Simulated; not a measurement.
# Geometry relaxation of NH₃

The run: geometry relaxation of NH₃. Method and program: RKS PBE0-D4/def2-TZVP.

Figures and captions count atoms from 1; the log counts them from 0 in places.

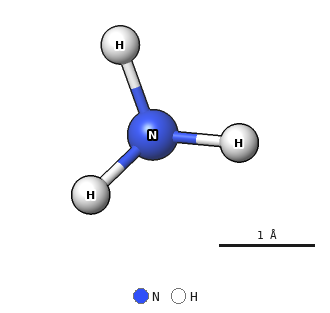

Fig. 1: The structure as given in the input (ball-and-stick view, seen at a tilt).

Input file
```yaml
crystal:
  periodic: [false, false, false]
  atoms:
    - {symbol: N, position_ang: [0.730006, -1.575970, 0.387647]}
    - {symbol: H, position_ang: [1.537667, -1.299638, 0.936995]}
    - {symbol: H, position_ang: [1.007478, -1.577461, -0.588617]}
    - {symbol: H, position_ang: [0.450595, -2.516685, 0.648789]}
basis:
  gaussian: {orbitals: def2-TZVP}
hamiltonian: {xc: pbe0, dispersion: d4}
relax: {f_tol: 0.005, max_steps: 200}
```

Hardware: 4 threads of Arm Neoverse V1, 23 GiB of memory available, shared host.

Command:
```bash
dft run in.yaml --threads 4 --pin off --events-out ev --progress --plain --max-ram 9574MiB
```

The program's output
```
Functional definition: PBE0
  name "PBE0"
  cite "Adamo & Barone, J. Chem. Phys. 110, 6158 (1999) doi:10.1063/1.478522"
  cite "Perdew, Burke & Ernzerhof, Phys. Rev. Lett. 77, 3865 (1996) doi:10.1103/PhysRevLett.77.3865"
  parent pbe
  parameter a = 0.25
  parameter kappa = 0.804
  parameter beta = 0.06672455060314922
  exchange = (1 - a)*pbe_x(kappa = kappa, mu = beta*pi^2/3) + a*exact_x
  correlation = pbe_c(beta = beta)
287 factors; their error is unknown
mean field evaluation 1: about -1532.4501 eV, gradient 5.4e1 eV
mean field evaluation 2: about -1527.9697 eV, gradient 6.8e1 eV
mean field evaluation 4: about -1537.7956 eV, gradient 1.3e-1 eV
mean field evaluation 8: about -1537.7939 eV, gradient 2.2e-1 eV
mean field -1537.79393746 eV, -56.5128848475 hartree, gradient 4.1e-6 eV, S^2 0.000000; 0 other end points of the search recorded, 0 dependent functions left out
the calculation of the forces begins
reference -1537.79395387 eV, -56.5128854506 hartree; 5, 5 occupied and 44, 44 virtual orbitals, 287 factors
relax step   1: F+E_penalty+E_count = -1537.80304323 eV  Δ(F+E_penalty+E_count) = +0.000e0 eV  max|allowed force component| = 1.903e-1 eV/Å  Δτ_max = 0.0000 Å  (22 SCF iters, accepted)
these checks for a lower state are left out or cut short: starts, cluster_reference, orbital_swaps, neighbouring_geometries, increment
287 factors; their error is unknown
mean field evaluation 16: about -1537.7987 eV, gradient 7.6e-1 eV
mean field -1537.79826748 eV, -56.5130439728 hartree, gradient 8.7e-6 eV, S^2 0.000000; 0 other end points of the search recorded, 0 dependent functions left out
the calculation of the forces begins
reference -1537.79828382 eV, -56.5130445734 hartree; 5, 5 occupied and 44, 44 virtual orbitals, 287 factors
relax step   2: F+E_penalty+E_count = -1537.80736612 eV  Δ(F+E_penalty+E_count) = -4.323e-3 eV  max|allowed force component| = 1.095e-1 eV/Å  Δτ_max = 0.0107 Å  (26 SCF iters, accepted)
these checks for a lower state are left out or cut short: starts, cluster_reference, orbital_swaps, neighbouring_geometries, increment
287 factors; their error is unknown
mean field -1537.79926685 eV, -56.5130806989 hartree, gradient 8.6e-6 eV, S^2 0.000000; 0 other end points of the search recorded, 0 dependent functions left out
the calculation of the forces begins
reference -1537.79928314 eV, -56.5130812976 hartree; 5, 5 occupied and 44, 44 virtual orbitals, 287 factors
relax step   3: F+E_penalty+E_count = -1537.80837611 eV  Δ(F+E_penalty+E_count) = -1.010e-3 eV  max|allowed force component| = 3.323e-2 eV/Å  Δτ_max = 0.0077 Å  (26 SCF iters, accepted)
these checks for a lower state are left out or cut short: starts, cluster_reference, orbital_swaps, neighbouring_geometries, increment
287 factors; their error is unknown
mean field evaluation 32: about -1537.7992 eV, gradient 2.2e-1 eV
mean field -1537.79930822 eV, -56.5130822194 hartree, gradient 8.6e-6 eV, S^2 0.000000; 0 other end points of the search recorded, 0 dependent functions left out
the calculation of the forces begins
reference -1537.79932450 eV, -56.5130828177 hartree; 5, 5 occupied and 44, 44 virtual orbitals, 287 factors
relax step   4: F+E_penalty+E_count = -1537.80842512 eV  Δ(F+E_penalty+E_count) = -4.901e-5 eV  max|allowed force component| = 7.544e-3 eV/Å  Δτ_max = 0.0022 Å  (26 SCF iters, accepted)
these checks for a lower state are left out or cut short: starts, cluster_reference, orbital_swaps, neighbouring_geometries, increment
287 factors; their error is unknown
mean field -1537.79931157 eV, -56.5130823422 hartree, gradient 8.6e-6 eV, S^2 0.000000; 0 other end points of the search recorded, 0 dependent functions left out
the calculation of the forces begins
reference -1537.79932785 eV, -56.5130829405 hartree; 5, 5 occupied and 44, 44 virtual orbitals, 287 factors
relax step   5: F+E_penalty+E_count = -1537.80842728 eV  Δ(F+E_penalty+E_count) = -2.156e-6 eV  max|allowed force component| = 3.288e-4 eV/Å  Δτ_max = 0.0002 Å  (25 SCF iters, accepted)
```

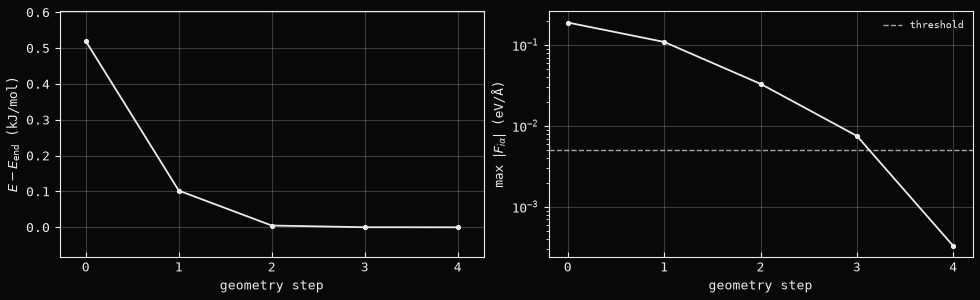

Fig. 2: Progress of the relaxation, step by step (the first geometry is step 0 here and step 1 in the log).

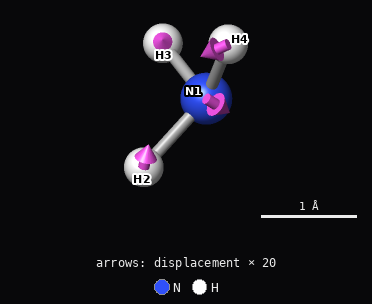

Fig. 3: The starting structure with the displacements as pink arrows, magnified 20 times (ball-and-stick view, seen at a tilt). The two geometries are laid on each other by the best rigid fit. The energy falls by 0.52 kJ/mol in 4 geometry steps. Largest force component: 0.19 eV/Å at the start, 0.00033 eV/Å at the end. The largest moves after the best rigid fit, 0.018 Å, are those of N1 and H4. Largest moves by element: N 0.018 Å, H 0.018 Å. Among the angles that change: H2–N1–H4 109.4° → 107.1°. (Atoms are counted from 1 in the order of the input.)

```
287 factors; their error is unknown
mean field -1537.79931157 eV, -56.5130823422 hartree, gradient 8.6e-6 eV, S^2 0.000000; 1 other end points of the search recorded, 0 dependent functions left out
the calculation of the forces begins
reference -1537.79932785 eV, -56.5130829405 hartree; 5, 5 occupied and 44, 44 virtual orbitals, 287 factors
Total energy: -1537.80844356 eV, -56.5134179367 hartree
Atom 0 at     0.718618    -1.562396     0.387508 Å, force    -0.000211     0.000329    -0.000045 eV/Å
Atom 1 at     1.533263    -1.313105     0.934768 Å, force     0.000169    -0.000016     0.000155 eV/Å
Atom 2 at     1.008099    -1.585801    -0.582513 Å, force     0.000039    -0.000051    -0.000184 eV/Å
Atom 3 at     0.465766    -2.508451     0.645052 Å, force     0.000003    -0.000262     0.000073 eV/Å
Dipole moment:     0.266292    -0.225282    -0.051681 e Å
```

Trajectory as extended XYZ (Å, eV, eV/Å), 5 frames, from step=1 to step=5
```
4
Properties=species:S:1:pos:R:3:forces:R:3 step=1 energy=-1537.80304
N     0.7300   -1.5760    0.3876   -0.0045   0.0899  -0.0518
H     1.5377   -1.2996    0.9370   -0.1423  -0.1780  -0.0599
H     1.0075   -1.5775   -0.5886   -0.0435  -0.0897   0.1680
H     0.4506   -2.5167    0.6488    0.1903   0.1777  -0.0563
4
Properties=species:S:1:pos:R:3:forces:R:3 step=2 energy=-1537.80737
N     0.7250   -1.5697    0.3874   -0.0554   0.1095  -0.0257
H     1.5342   -1.3072    0.9353   -0.0052  -0.0617   0.0124
H     1.0074   -1.5819   -0.5843   -0.0016  -0.0414   0.0151
H     0.4592   -2.5108    0.6464    0.0622  -0.0065  -0.0018
4
Properties=species:S:1:pos:R:3:forces:R:3 step=3 energy=-1537.80838
N     0.7202   -1.5637    0.3872   -0.0332   0.0278   0.0067
H     1.5329   -1.3125    0.9351    0.0208  -0.0004   0.0089
H     1.0076   -1.5853   -0.5828    0.0112  -0.0054  -0.0192
H     0.4650   -2.5083    0.6453    0.0013  -0.0220   0.0035
4
Properties=species:S:1:pos:R:3:forces:R:3 step=4 energy=-1537.80842
N     0.7185   -1.5623    0.3875    0.0058  -0.0055  -0.0008
H     1.5334   -1.3131    0.9349   -0.0061  -0.0020  -0.0045
H     1.0081   -1.5858   -0.5827   -0.0019   0.0001   0.0075
H     0.4657   -2.5086    0.6451    0.0021   0.0074  -0.0022
4
Properties=species:S:1:pos:R:3:forces:R:3 step=5 energy=-1537.80843
N     0.7186   -1.5624    0.3875   -0.0002   0.0003   0.0000
H     1.5333   -1.3131    0.9348    0.0002   0.0000   0.0002
H     1.0081   -1.5858   -0.5825    0.0000  -0.0001  -0.0002
H     0.4658   -2.5085    0.6451    0.0000  -0.0003   0.0001
```

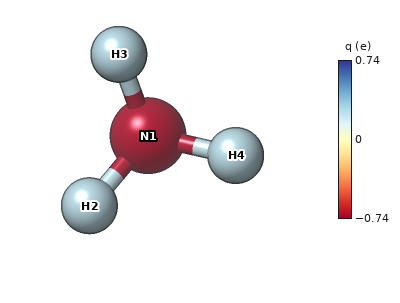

Fig. 4: Mulliken charges, as the colour of each atom (ball-and-stick view, seen on its broad side; atoms are numbered from 1 in the order of the input; Mulliken charges depend strongly on the basis). By element: N −0.70 and H +0.23 e.

Key numbers

| quantity | value |
| --- | --- |
| outcome | converged |
| total energy | −1537.8084 eV |
| mean-field energy | −1537.7993 eV |
| dispersion energy | −0.0091 eV |
| SCF solution under orbital rotations | stable |
| largest force (length of the vector) at the end | under 0.001 eV/Å |
| dipole moment | 1.69 D |
| wall time | 0.9 s (CPU time 2.7 s) |
| peak memory | 0.57 GiB |
